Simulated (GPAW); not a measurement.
# Energy-loss spectra of CuI (Marshite) at finite momentum

What would EELS show for CuI (Marshite) at finite q? The cell comes from an older database entry, whose edges can differ from later determinations, mostly by under a per cent.

Program: GPAW 26.7.0. Level of theory: DFT, LDA, plane-wave PAW (GPAW data sets), scalar-relativistic, linear-response TDDFT with the ALDA kernel, finite momentum transfer. Results are calculated unless marked as measured.

The database entry behind the starting cell differs from later determinations by our own check (about 0.15 % long (mineral sample)), so it need not match the best structure at ambient conditions.

### Step 1. Starting point

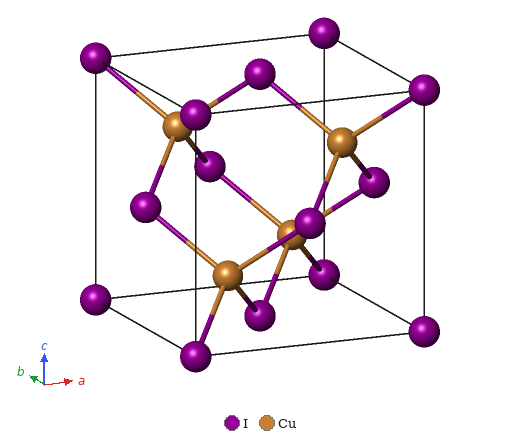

The starting structure, seen slightly off an axis (iodine purple, copper orange). This picture shows the conventional cell, with its axes. Bonds to atoms that aren't drawn are left out. Some periodic images of atoms are drawn too.

### Step 2. Ground state

First the ground state: is it a metal or has it a gap?

This step: DFT, LDA, plane-wave PAW (GPAW data sets), scalar-relativistic, ground state (GPAW 26.7.0).

gs.py

```python
from ase import Atoms
from ase.dft.bandgap import bandgap
from gpaw import GPAW, PW, FermiDirac

atoms = Atoms(['I', 'Cu'],
              cell=[[0.00000000, 3.03150000, 3.03150000],
                    [3.03150000, 0.00000000, 3.03150000],
                    [3.03150000, 3.03150000, 0.00000000]],
              scaled_positions=[[0.00000000, 0.00000000, 0.00000000],
                                [0.75000000, 0.75000000, 0.75000000]],
              pbc=[True, True, True])
atoms.calc = GPAW(mode=PW(450), xc='LDA', kpts={'size': (6, 6, 6), 'gamma': True},
                  occupations=FermiDirac(0.05), maxiter=150, txt='gs.txt')
print('energy (eV)', atoms.get_potential_energy())
print('Fermi level (eV)', atoms.calc.get_fermi_level())
print('valence electrons', atoms.calc.get_number_of_electrons())
print('gap (eV)', bandgap(atoms.calc, output=None)[0])
print('direct gap (eV)', bandgap(atoms.calc, direct=True, output=None)[0])
atoms.calc.write('gs.gpw')
```

On the command line:

```console
> OMP_NUM_THREADS=1 python gs.py
```

Numbers of over 12 decimals in the logs are rounded to 6 here.

The program printed:

```text
__  _  _
 | _ |_)|_||  |
 |__||  | ||/\| - 26.7.0

Versions:
  Python: 3.12.14
  ASE:    3.29.0
  Numpy:  2.5.5
  Scipy:  1.18.1
  Libxc:  7.0.0

Input parameters:
  mode=PW(ecut=450.000000),
  kpts=MonkhorstPack(size=(6, 6, 6), gamma=True),
  maxiter=150,
  occupations=Occupations(name='fermi-dirac', width=0.05, fixmagmom=False),
  xc=XC(name='LDA')

Diagonalizing LCAO Hamiltonian
Converting LCAO to pw mode

[...]
|          1 |         0.452 |     2.000 |
|          2 |         0.452 |     2.000 |
[...]
|         11 |         8.973 |     0.000 |
|         12 |         8.973 |     0.000 |

Gap: 0.954 eV
Transition (v -> c):
  (s=0, k=0, n=8, [0.00, 0.00, 0.00]) -> (s=0, k=0, n=9, [0.00, 0.00, 0.00])
No difference between direct/indirect transitions

--- standard output ---
energy (eV) -6.772137
Fermi level (eV) 4.597252
valence electrons 18.0
gap (eV) 0.954433
direct gap (eV) 0.954433
[key lines of the parts left out:]
Converged in 9 steps
Free energy:      -6.772138
dipole moment: (-27.689732, -27.689732, -27.689732)  # |e|*Ang
```

The job ended after 4.8 s (1 thread of Arm Neoverse V2, shared host; peak memory 0.13 GiB).

Read-outs, printed or worked out from the files:

| Quantity | Value |
| --- | --- |
| energy | -6.772 eV |
| Fermi energy | 4.597 eV |
| gap on the k-mesh | 0.9544 eV |
| direct gap on the mesh | 0.9544 eV |
| electrons | 18 |

There is a gap, 0.95 eV on this mesh (points off the mesh can give less).

### Step 3. Bands for the response

The response needs many more empty bands than the density does.

This step: DFT, LDA, plane-wave PAW (GPAW data sets), scalar-relativistic, bands at fixed density (GPAW 26.7.0).

nscf.py

```python
from ase.dft.bandgap import bandgap
from gpaw import GPAW, FermiDirac

calc = GPAW('gs.gpw').fixed_density(kpts={'size': (16, 16, 16), 'gamma': True}, nbands=43, convergence={'bands': 37},
                                    occupations=FermiDirac(0.001), txt='nscf.txt')
print('gap (eV)', bandgap(calc, output=None)[0])
print('direct gap (eV)', bandgap(calc, direct=True, output=None)[0])
print('top band over the Fermi level (eV)', min(calc.get_eigenvalues(kpt=k)[36] for k in range(len(calc.get_ibz_k_points()))) - calc.get_fermi_level())
calc.write('full.gpw', mode='all')
```

On the command line:

```console
> OMP_NUM_THREADS=1 python nscf.py
```

The program printed:

```text
Diagonalizing LCAO Hamiltonian
Converting LCAO to pw mode
convergence criteria:
- Maximum integral of absolute [eigenst]ate change: 4e-08 eV^2 / valence electron
maximum number of iterations: 150

SCF iterations
|iter     |      energy | eigst |  dens |
|iter:   1||             | +3.55 |       |
|iter:   2||             | +2.15 |       |
|iter:   3||             | +1.30 |       |
[...]
|iter:  17||             | -6.75 |       |
|iter:  18||             | -7.18 |       |
|iter:  19||             | -7.57c|       |
SCF steps: 19
  __  _  _
 | _ |_)|_||  |
 |__||  | ||/\| - 26.7.0

Versions:
  Python: 3.12.14
  ASE:    3.29.0
  Numpy:  2.5.5
  Scipy:  1.18.1
  Libxc:  7.0.0

Input parameters:
  mode=PW(ecut=450.000000),
  convergence={'bands': 37},
  gpts=array([21, 21, 21]),
  kpts=MonkhorstPack(size=(16, 16, 16), gamma=True),
  maxiter=150,
  nbands=43,
  occupations=Occupations(name='fermi-dirac', width=0.001, fixmagmom=False),
  parallel={},
  xc=XC(name='LDA')

--- standard output ---
gap (eV) 0.954433
direct gap (eV) 0.954433
top band over the Fermi level (eV) 29.642743
```

Run time: 3.4 min. Hardware: 1 thread; peak memory 0.3 GiB.

### Step 4. Loss with ALDA

ALDA on top of RPA lets exchange and correlation respond too.

This step: DFT, LDA, plane-wave PAW (GPAW data sets), scalar-relativistic, linear-response TDDFT with the ALDA kernel, finite momentum transfer (GPAW 26.7.0).

eels.py

```python
import numpy as np
from gpaw.response.df import DielectricFunction

df = DielectricFunction('full.gpw', frequencies={'type': 'nonlinear', 'domega0': 0.03, 'omega2': 8},
                        ecut=50,
                        eta=0.1,
                        nbands=37,
                        txt='df.txt')
for i, q_c in enumerate([[0.0000000000, 0.2500000000, 0.0000000000], [0.0000000000, 0.5000000000, 0.0000000000]]):
    df.get_eels_spectrum(xc='ALDA', q_c=np.array(q_c), filename=f'eels_{i}.csv')
```

On the command line:

```console
> OMP_NUM_THREADS=1 python eels.py
```

The program printed:

```text
Using integrator: PointIntegrator
NonLinearFrequencyDescriptor(from 0.000 to 49.084 eV, 463 points)
Nonperiodic BCs:  [False False False]
Using integrator: PointIntegrator
NonLinearFrequencyDescriptor(from 0.000 to 49.084 eV, 463 points)
Nonperiodic BCs:  [False False False]

Calculating chi0 body with:
    Ground state adapter containing:
    Number of spins: 1
    Number of kpoints: 4096
    Number of irreducible kpoints: 145
    Number of completely occupied states: 9
    Number of partially occupied states: 9

    Linear response parametrization:
    q_c: [0.0, 0.25, 0.0]
    Number of frequency points: 463
    Planewave cutoff: 50.0
    Number of bands: 37
    Number of planewaves: 46
    Broadening (eta): 0.1

Integrating chi0 body.

Symmetries of q_c:
    Direct symmetries (Uq -> q): 6
    Indirect symmetries (TUq -> q): 0
In total 6 allowed symmetries.

816 groups of equivalent kpoints. 80.078125% reduction.

Integral kind: spectral function
```

It took 62 s on 1 thread; peak memory 0.57 GiB.

Numbers from this step:

```
centre of weight of the strongest loss peak in the window : 18.18 eV
```

The loss function −Im 1/ε(q,E) has structure finer than the step of the table below, so its rows give means over 2.5 eV, whole bins alone (the curve runs from 0 to 29.5 eV). Peaks (eV: height): q = 0.45 Å⁻¹ 15.54: 1.30, 18.62: 1.52; q = 0.90 Å⁻¹ 13.60: 0.751, 20.82: 1.19.

The momentum lies along (0.58, -0.58, 0.58); shown as far as the bands summed reach, 29 eV; sum at mesh points, not converged in k. The loss function −Im 1/ε(q,E) by energy loss; means over each step:

```tsv
energy loss (eV)	q = 0.45 Å⁻¹	q = 0.90 Å⁻¹
2.5	0.0205	0.00749
5.0	0.0898	0.0691
7.5	0.197	0.163
10.0	0.371	0.301
12.5	0.756	0.527
15.0	1.16	0.679
17.5	1.34	0.946
20.0	1.29	1.15
22.5	0.996	1.10
25.0	0.734	0.882
27.5	0.552	0.685
```

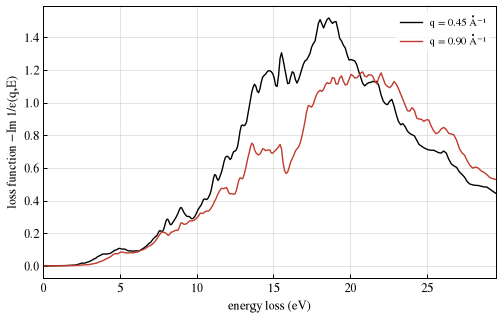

Loss function −Im 1/ε(q,E), plotted against energy loss.

### Step 5. Loss at finite momentum

At finite momentum transfer the loss function −Im 1/ε shows plasmons and single-particle transitions.

This step: DFT, LDA, plane-wave PAW (GPAW data sets), scalar-relativistic, RPA, finite momentum transfer (GPAW 26.7.0).

eels.py

```python
import numpy as np
from gpaw.response.df import DielectricFunction

df = DielectricFunction('full.gpw', frequencies={'type': 'nonlinear', 'domega0': 0.03, 'omega2': 8},
                        ecut=50,
                        eta=0.1,
                        nbands=37,
                        txt='df.txt')
for i, q_c in enumerate([[0.0000000000, 0.0625000000, 0.0000000000], [0.0000000000, 0.1875000000, 0.0000000000], [0.0000000000, 0.3125000000, 0.0000000000], [0.0000000000, 0.5000000000, 0.0000000000], [0.0000000000, 0.7500000000, 0.0000000000], [0.0000000000, 1.0000000000, 0.0000000000]]):
    df.get_eels_spectrum(xc='RPA', q_c=np.array(q_c), filename=f'eels_{i}.csv')
```

On the command line:

```console
> OMP_NUM_THREADS=1 python eels.py
```

The program printed:

```text
Using integrator: PointIntegrator
NonLinearFrequencyDescriptor(from 0.000 to 49.084 eV, 463 points)
Nonperiodic BCs:  [False False False]
Using integrator: PointIntegrator
NonLinearFrequencyDescriptor(from 0.000 to 49.084 eV, 463 points)
Nonperiodic BCs:  [False False False]

Calculating chi0 body with:
    Ground state adapter containing:
    Number of spins: 1
    Number of kpoints: 4096
    Number of irreducible kpoints: 145
    Number of completely occupied states: 9
    Number of partially occupied states: 9

    Linear response parametrization:
    q_c: [0.0, 0.0625, 0.0]
    Number of frequency points: 463
    Planewave cutoff: 50.0
    Number of bands: 37
    Number of planewaves: 55
    Broadening (eta): 0.1

Integrating chi0 body.

Symmetries of q_c:
    Direct symmetries (Uq -> q): 6
    Indirect symmetries (TUq -> q): 0
In total 6 allowed symmetries.

816 groups of equivalent kpoints. 80.078125% reduction.

Integral kind: spectral function
```

It took 3 min on 1 thread; peak memory 0.3 GiB.

The loss function −Im 1/ε(q,E) has structure finer than the step of the table below, so its rows give means over 2 eV, whole bins alone (the curve runs from 0 to 29.5 eV). Peaks (eV: height): q = 0.11 Å⁻¹ 16.1: 1.49, 18.6: 1.62; q = 0.34 Å⁻¹ 18.7: 1.50; q = 0.56 Å⁻¹ 15.5: 1.12, 19.1: 1.39; q = 0.90 Å⁻¹ 13.6: 0.696, 22.0: 1.09; q = 1.35 Å⁻¹ 26.9: 0.889.

The momentum lies along (0.58, -0.58, 0.58); shown as far as the bands summed reach, 29 eV; sum at mesh points, not converged in k. Table of loss function −Im 1/ε(q,E) by energy loss; means over each step:

```tsv
energy loss (eV)	q = 0.11 Å⁻¹	q = 0.34 Å⁻¹	q = 0.56 Å⁻¹	q = 0.90 Å⁻¹	q = 1.35 Å⁻¹
2	0.0296	0.0150	0.00505	0.00313	0.00429
4	0.0939	0.0815	0.0577	0.0367	0.0398
6	0.125	0.115	0.0996	0.0809	0.0708
8	0.263	0.247	0.216	0.166	0.139
10	0.363	0.355	0.327	0.264	0.205
12	0.773	0.690	0.575	0.409	0.240
14	1.19	1.12	0.962	0.637	0.321
16	1.40	1.25	1.01	0.636	0.311
18	1.40	1.37	1.28	0.968	0.491
20	1.17	1.20	1.23	1.06	0.625
22	0.924	0.970	1.02	1.05	0.736
24	0.746	0.768	0.810	0.926	0.795
26	0.637	0.647	0.694	0.816	0.839
28	0.510	0.512	0.541	0.642	0.803
```

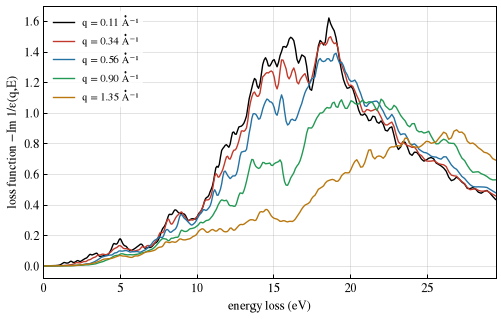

Loss function −Im 1/ε(q,E), plotted against energy loss.

### Step 6. Summary of results

```json
{
 "centre of weight of the strongest loss peak in the window (loss with ALDA, q = 0.45 per Å)": "18.2 eV"
}
```

What this shows: At q = 0.45 Å⁻¹ the loss function has distinct maxima near 14.7 eV, 15.5 eV, 16.3 eV and 18.6 eV. Heights and fine structure depend on the k-mesh and the broadening typed. Spin-orbit coupling is left out although heavy atoms are present. The window ends at 29 eV, and stronger loss can lie above it. Excitons are missing, and the LDA gap sets the onset of loss too low as a rule. Besides steps told in other documents, this task had 2 runs with a known fault of program or setting; those not told in a step above aren't shown.

[Machine, clock and banner lines and Python warnings are left out of the logs.]

[Logs are printed without paths, hosts, clocks, repeated set-up lines and the standing remarks that a program may print on its own settings, such as how far it seeks lower states.]

[Hosts, paths, dates, database ids (printed as entryN), source tags and the programs' standing remarks are cut or masked in the printed files.]
